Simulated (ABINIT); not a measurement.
SnSe2 (P-3m1), treated twice.

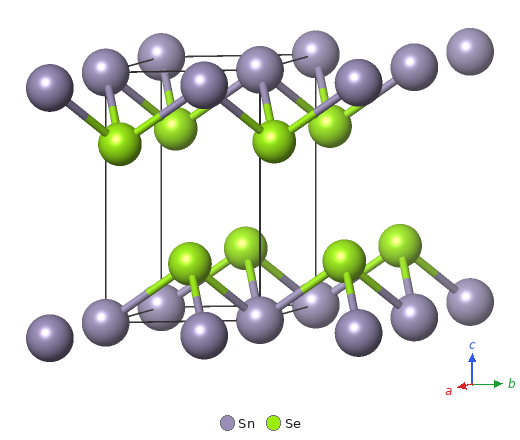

The structure (tin purple, selenium green). Bonds to atoms that aren't drawn are left out. 2×2×1 cells are drawn. Some periodic images of atoms are drawn too.

```xyz
3
Lattice="3.8110 0.0000 0.0000 -1.9055 3.3004 0.0000 0.0000 0.0000 6.1360" Properties=species:S:1:pos:R:3 pbc="T T T"
Sn    0.0000    0.0000    0.0000
Se    0.0000    2.2003    1.5279
Se    1.9055    1.1001    4.6081
```

The cell and positions come from the Crystallography Open Database and are kept as given unless a step says otherwise.

The first (ABINIT, G0W0 on PBE, norm-conserving files, 3×3×2 mesh, 124 bands, screening to 108.8 eV, Godby-Needs plasmon pole) moved the gap on the mesh from 1.10 eV to 1.67 eV.

Question: What gap does the second give (ABINIT, self-consistent COHSEX on PBE, norm-conserving files, 3×3×2 mesh, 124 bands, screening to 108.8 eV, static, carried to self-consistency)?

2.21 eV, that is +0.54 eV from the first. The static self-energy lacks the factor Z, and iterating it weakens the screening, so it overshoots.

A denser mesh or path gives a starting gap of 0.72 eV: the GW mesh misses a band edge, so its gaps are not the fundamental one.

The 3×3×2 mesh is coarse for this cell, which bears on the long-range parts of exchange and screening.

Wall times in the study that this comes from, which may hold more runs than are used here (ABINIT, PBE, SnSe2, 3 atoms, cutoff 48 Ha), all on 8 MPI ranks of Arm Neoverse V1, shared host:

| run | k-mesh | bands | screening cutoff | frequencies | runs | wall time |
| --- | --- | --- | --- | --- | --- | --- |
| SCF | 6×6×4 | – | – | – | 1 | 51 s |
| states at fixed density | 3×3×2 | 136 | – | – | 1 | 37 s |
| screening | 3×3×2 | 124 | 4 Ha | plasmon pole | 1 | 28 s |
| G0W0 self-energy | 3×3×2 | 124 | 4 Ha | plasmon pole | 1 | 5.1 s |
| self-consistent COHSEX self-energy, one cycle | 3×3×2 | 124 | 4 Ha | – | 5 | 38 to 40 s each |
| screening, one cycle | 3×3×2 | 124 | 4 Ha | – | 8 | 15 s each |

Each time is that of one step. Some steps read the files of earlier runs, which need not all be listed here.

[Paths, hosts, dates, memory and timing lines, banners, echoed tables and standing remarks are left out of the program output.]

[Logs are printed without paths, hosts, clocks, repeated set-up lines and the standing remarks that a program may print on its own settings, such as how far it seeks lower states.]

[Runs of the session that timed out or met a known fault of the program may be left out.]

[Hosts, paths, dates, database ids (printed as entryN), source tags and the programs' standing remarks are cut or masked in the printed files.]

[G0W0 gaps are taken among the corrected bands and points alone; a level outside them can change the order at an edge.]

[Where the unnamed code stands beside ABINIT at settings called matched, ABINIT's density can come from a denser mesh and the files from another edition; pairs whose starting gaps differed by over 0.03 eV were left out, so agreement reads better than it is.]
